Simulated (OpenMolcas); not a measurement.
**Energy and gradient calculation of AlH$_{2}$O$_{2}$F (part 1 of 3)**

- system: AlH$_{2}$O$_{2}$F, SMILES [OH][Al]([OH])[F]
- method: B3LYP/6-31G*, RKS (OpenMolcas 26.06)

The geometry comes from this level: PBE0-D4/def2-TZVP.

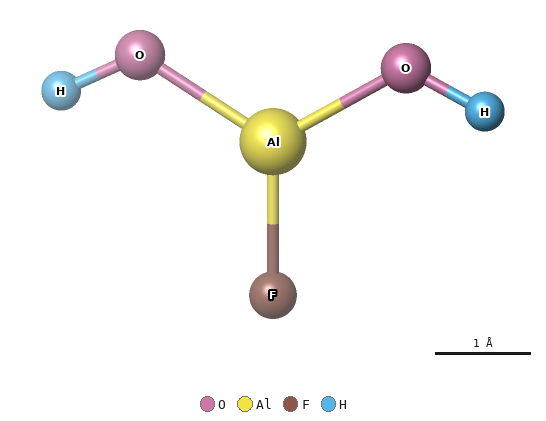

Fig. 1: The structure as given in the input (ball-and-stick view, seen at a tilt). Sticks mark near contacts. Bond lengths as drawn: Al–F 1.65 Å, Al–O 1.68 Å and H–O 0.96 Å.

## The input
```
* AlFH2O2 Kohn-Sham DFT
>>> EXPORT MOLCAS_PRINT=2

&gateway
 baslib = $CurrDir
 coord = geom.xyz
 basis = 6-31Gs
 group = NoSym

&seward
 gridinput
 Grid=UltraFine
 End of Grid

&scf
 ksdft = B3LYP
 thresholds = 1e-10 1e-07 1e-07 1e-05
 prorbitals = 1

&alaska
```

## File geom.xyz
```
6

O     -0.572600     1.327600    -0.678800
Al    -0.045500    -0.145500    -0.067500
O      1.058000    -0.139600     1.199000
F     -0.598500    -1.564400    -0.695900
H     -1.198300     1.397500    -1.397100
H      1.399100    -0.939600     1.594000
```

Launch command:
```bash
export MOLCAS_MEM=1860
pymolcas calc.inp > calc.log
```

## Log
```
--- Start Module: gateway ---

                                              &GATEWAY

                       available to each process: 1.9 GB of memory, 1 thread

 Basis Set     1 Label: O.6-31GS
 Basis set is read from library:.
 basistype.tbl is not found

 Basis Set     2 Label: AL.6-31GS
 Basis set is read from library:.
 basistype.tbl is not found

 Basis Set     3 Label: O.6-31GS
 Basis set is read from library:.
 basistype.tbl is not found

 Basis Set     4 Label: F.6-31GS
 Basis set is read from library:.
 basistype.tbl is not found

 Basis Set     5 Label: H.6-31GS
 Basis set is read from library:.
 basistype.tbl is not found

++    Symmetry information:
      ---------------------

                    Character Table for C1

                             E
                    a        1  x, y, xy, Rz, z, xz, Ry, yz, Rx, I
--

++    Basis set information:
      ----------------------

      Basis set label: O.6-31GS.........

      Electronic valence basis set:
      ------------------
      Associated Effective Charge   8.000000 au
      Associated Actual Charge      8.000000 au
      Nuclear Model: Point charge

      Shell  nPrim  nBasis  Cartesian Spherical Contaminant
         s      10       3        X
         p       4       2        X
         d       1       1        X

      Basis set label: AL.6-31GS.........

      Electronic valence basis set:
      ------------------
      Associated Effective Charge  13.000000 au
      Associated Actual Charge     13.000000 au
      Nuclear Model: Point charge

      Shell  nPrim  nBasis  Cartesian Spherical Contaminant
         s      16       4        X
         p      10       3        X
         d       1       1        X

      Basis set label: O.6-31GS.........

      Electronic valence basis set:
      ------------------
      Associated Effective Charge   8.000000 au
      Associated Actual Charge      8.000000 au
      Nuclear Model: Point charge

      Shell  nPrim  nBasis  Cartesian Spherical Contaminant
         s      10       3        X
         p       4       2        X
         d       1       1        X

      Basis set label: F.6-31GS.........

      Electronic valence basis set:
      ------------------
      Associated Effective Charge   9.000000 au
      Associated Actual Charge      9.000000 au
      Nuclear Model: Point charge

      Shell  nPrim  nBasis  Cartesian Spherical Contaminant
         s      10       3        X
         p       4       2        X
         d       1       1        X

      Basis set label: H.6-31GS.........

      Electronic valence basis set:
      ------------------
      Associated Effective Charge   1.000000 au
      Associated Actual Charge      1.000000 au
      Nuclear Model: Point charge

      Shell  nPrim  nBasis  Cartesian Spherical Contaminant
         s       4       2        X
--

++    Molecular structure info:
      -------------------------

                    ************************************************
                    **** Cartesian Coordinates / bohr, angstrom ****
                    ************************************************

     Center  Label                x              y              z                     x              y              z
        1      O1              -1.082057       2.508800      -1.282746             -0.572600       1.327600      -0.678800
        2      AL2             -0.085983      -0.274955      -0.127557             -0.045500      -0.145500      -0.067500
        3      O3               1.999330      -0.263806       2.265782              1.058000      -0.139600       1.199000
        4      F4              -1.131001      -2.956288      -1.315060             -0.598500      -1.564400      -0.695900
        5      H5              -2.264459       2.640892      -2.640136             -1.198300       1.397500      -1.397100
        6      H6               2.643916      -1.775587       3.012223              1.399100      -0.939600       1.594000

                    ***************************************
                    *    InterNuclear Distances / bohr    *
                    ***************************************

               1 O1            2 AL2           3 O3            4 F4            5 H5            6 H6
    1 O1       0.000000
    2 AL2      3.174259        0.000000
    3 O3       5.456587        3.174385        0.000000
    4 F4       5.465403        3.113161        5.465424        0.000000
    5 H5       1.805001        4.422780        7.119354        5.862506        0.000000
    6 H6       7.119383        4.422947        1.805034        5.862545        8.691755        0.000000

                    *******************************************
                    *    InterNuclear Distances / angstrom    *
                    *******************************************

               1 O1            2 AL2           3 O3            4 F4            5 H5            6 H6
    1 O1       0.000000
    2 AL2      1.679746        0.000000
    3 O3       2.887502        1.679812        0.000000
    4 F4       2.892167        1.647414        2.892178        0.000000
    5 H5       0.955166        2.340434        3.767400        3.102304        0.000000
    6 H6       3.767415        2.340523        0.955183        3.102325        4.599478        0.000000
--

            Nuclear Potential Energy            161.36013719 au

--- Stop Module: gateway /rc=_RC_ALL_IS_WELL_ ---

--- Start Module: seward ---

                                              &SEWARD

                       available to each process: 1.9 GB of memory, 1 thread

               SEWARD will generate:
                  Multipole Moment integrals up to order  2
                  Kinetic Energy integrals
                  Nuclear Attraction integrals (point charge)
                  One-Electron Hamiltonian integrals
                  Velocity integrals
                  Orbital angular momentum around ( -0.1094  -0.3351  -0.1541 )
                  Velocity quadrupole around ( -0.1094  -0.3351  -0.1541 )
                  Two-Electron Repulsion integrals

                   Integrals are discarded if absolute value <: 1.00E-14
                   Integral cutoff threshold is set to       <: 1.00E-16

            Nuclear Potential Energy            161.36013719 au

      Basis set specifications :
      Symmetry species         a
      Basis functions           68

--- Stop Module: seward /rc=_RC_ALL_IS_WELL_ ---
--- Module seward spent 1 second ---

--- Start Module: scf ---

                                                &SCF

                       available to each process: 1.9 GB of memory, 1 thread

 ###############################################################################
 ###     Minimized-density-differences option turned off!                    ###
 ###############################################################################
++    Input section:
      --------------

      Header of the integral files:

      Cartesian coordinates in angstrom:
      -----------------------------------------------------
      No.  Label        X            Y            Z
      -----------------------------------------------------
       1   O1        -0.57260000   1.32760000  -0.67880000
       2   AL2       -0.04550000  -0.14550000  -0.06750000
       3   O3         1.05800000  -0.13960000   1.19900000
       4   F4        -0.59850000  -1.56440000  -0.69590000
       5   H5        -1.19830000   1.39750000  -1.39710000
       6   H6         1.39910000  -0.93960000   1.59400000
      -----------------------------------------------------
      Nuclear repulsion energy =  161.36013719
--

++    Orbital specifications:
      -----------------------

      Symmetry species               1
                                     a
      Frozen orbitals                0
      Occupied orbitals             20
      Secondary orbitals            48
      Deleted orbitals               0
      Total number of orbitals      68
      Number of basis functions     68
--

      Molecular charge                           0.000

      Numerical integration parameters
      --------------------------------
      Radial quadrature type:                         MHL
      Size of radial grid:                            99
      Lebedev angular grid:                           41
      Angular grid pruned with the crowding factor:  1.00E+10
                                 and fading factor:  1.00E+01
      Screening threshold for integral computation:   1.00E-11
      Radial quadrature accuracy:                     1.00E-25
      Maximum batch size:                             128
      AO values are stored on disk
      The same grid will be used for all iterations.

      DFT functional specifications
      -----------------------------
      Using Libxc version: 6.2.2
      Please cite the following reference:
      S. Lehtola, C. Steigemann, M. J.T. Oliveira, and M. A.L. Marques.,  SoftwareX 7, 1–5 (2018) doi:10.1016/j.softx.2017.11.002

      * B3LYP

++    Optimization specifications:
      ----------------------------

      SCF Algorithm: Conventional
      D(i)-D(i-1) density differences are used
      Number of density matrices in core                 5
      Maximum number of NDDO SCF iterations            400
      Maximum number of HF SCF iterations              400
      Threshold for SCF energy change             1.00E-10
      Threshold for density matrix                1.00E-07
      Threshold for Fock matrix                   1.00E-07
      Threshold for linear dependence             1.00E-09
      Threshold at which DIIS is turned on        1.50E-01
      Maximum depth in the DIIS procedure                5
      Maximum depth in the BFGS Hessian update          30
      Threshold at which QNR/C2DIIS is turned on  7.50E-02
      Threshold for Norm(delta) (QNR/C2DIIS)      1.00E-05
      All orbitals punched on: SCFORB
--

      Input vectors read from INPORB
      Orbital file label: *Guess orbitals

++ Convergence information
                                   B3LYP      iterations: Energy and convergence statistics

Iter     Tot. B3LYP      One-elec.       Two-elec.     Energy      Max Dij or  Max Fij      DNorm      TNorm      AccCon     Time
         Energy          Energy          Energy        Change      Delta Norm                                                in Sec.
   1  -493.694593764 -1047.072738169   392.018007220   0.00E+00    5.30E-01*   1.65E-01*    7.97E+00   2.28E+02   None         1.
   2  -493.745937426 -1040.366577799   385.260503188  -5.13E-02*   1.41E-01*   8.70E-02*    3.15E+00   2.27E+02   EDIIS        1.
   3  -494.032809730 -1048.873543757   393.480596842  -2.87E-01*   3.25E-02*   4.36E-02*    8.73E-01   2.29E+02   c2DIIS       1.
   4  -494.091210654 -1045.532595435   390.081247597  -5.84E-02*   2.36E-02*   9.58E-03*    2.62E-01   2.28E+02   QNRc2DIIS    1.
   5  -494.091716272 -1046.213552797   390.761699339  -5.06E-04*   1.22E-02*   7.20E-03*    1.11E-01   2.28E+02   QNRc2DIIS    1.
   6  -494.092081612 -1045.852548729   390.400329931  -3.65E-04*   4.85E-03*   2.07E-03*    4.22E-02   2.28E+02   QNRc2DIIS    1.
   7  -494.092161437 -1045.897114886   390.444816263  -7.98E-05*   3.84E-04*   2.21E-04*    2.16E-02   2.28E+02   QNRc2DIIS    1.
   8  -494.092161692 -1045.900422801   390.448123924  -2.55E-07*   1.23E-04*   1.16E-04*    1.54E-03   2.28E+02   QNRc2DIIS    1.
   9  -494.092161745 -1045.899651834   390.447352904  -5.29E-08*   2.79E-05*   1.43E-05*    5.06E-04   2.28E+02   QNRc2DIIS    1.
  10  -494.092161748 -1045.899400700   390.447101767  -2.33E-09*   2.73E-06    1.13E-06*    1.59E-04   2.28E+02   QNRc2DIIS    1.
  11  -494.092161748 -1045.899402320   390.447103387  -1.50E-11    3.72E-07    1.77E-07*    1.39E-05   2.28E+02   QNRc2DIIS    1.
  12  -494.092161748 -1045.899403926   390.447104994   9.09E-13*   1.00E-07    2.55E-08     1.89E-06   2.28E+02   QNRc2DIIS    1.
  13  -494.092161748 -1045.899403648   390.447104715   1.14E-12*   5.39E-08    3.58E-08     3.57E-07   2.28E+02   QNRc2DIIS    1.
  14  -494.092161748 -1045.899403625   390.447104692  -4.55E-13    3.11E-09    2.34E-09     1.84E-07   2.28E+02   QNRc2DIIS    1.

       Convergence after  14 Iterations
--

 *****************************************************************************************************************************
 *                                             SCF/KS-DFT Program, Final results                                             *
 *                                                       Final Results                                                       *
 *****************************************************************************************************************************

::    Total KS-DFT energy                            -494.0921617476
      One-electron energy                           -1045.8994036251
      Two-electron energy                             390.4471046922
      Nuclear repulsion energy                        161.3601371853
      Kinetic energy (interpolated)                   491.3608718824
      Virial theorem                                    1.0055586230
      Total spin, S(S+1)                                0.0000000000
      Total spin, S                                     0.0000000000
      Max non-diagonal density matrix element           0.0000000016
      Max non-diagonal Fock matrix element              0.0000000005

      All orbitals with orbital energies smaller than  E(LUMO)+0.5 are printed

++    Molecular orbitals:
      -------------------

      Title: RKS-DFT orbitals

      Molecular orbitals for symmetry species 1: a

          Orbital            1         2         3         4         5         6         7         8         9        10
          Energy          -56.0578  -24.6590  -19.1407  -19.1407   -4.1498   -2.7063   -2.7022   -2.7000   -1.1347   -0.9831
          Occ. No.          2.0000    2.0000    2.0000    2.0000    2.0000    2.0000    2.0000    2.0000    2.0000    2.0000
```

The OpenMolcas run behind this (6 atoms in its input) took 16 s of wall time on one thread of Arm Neoverse V2. The host was shared, so the time is rough.
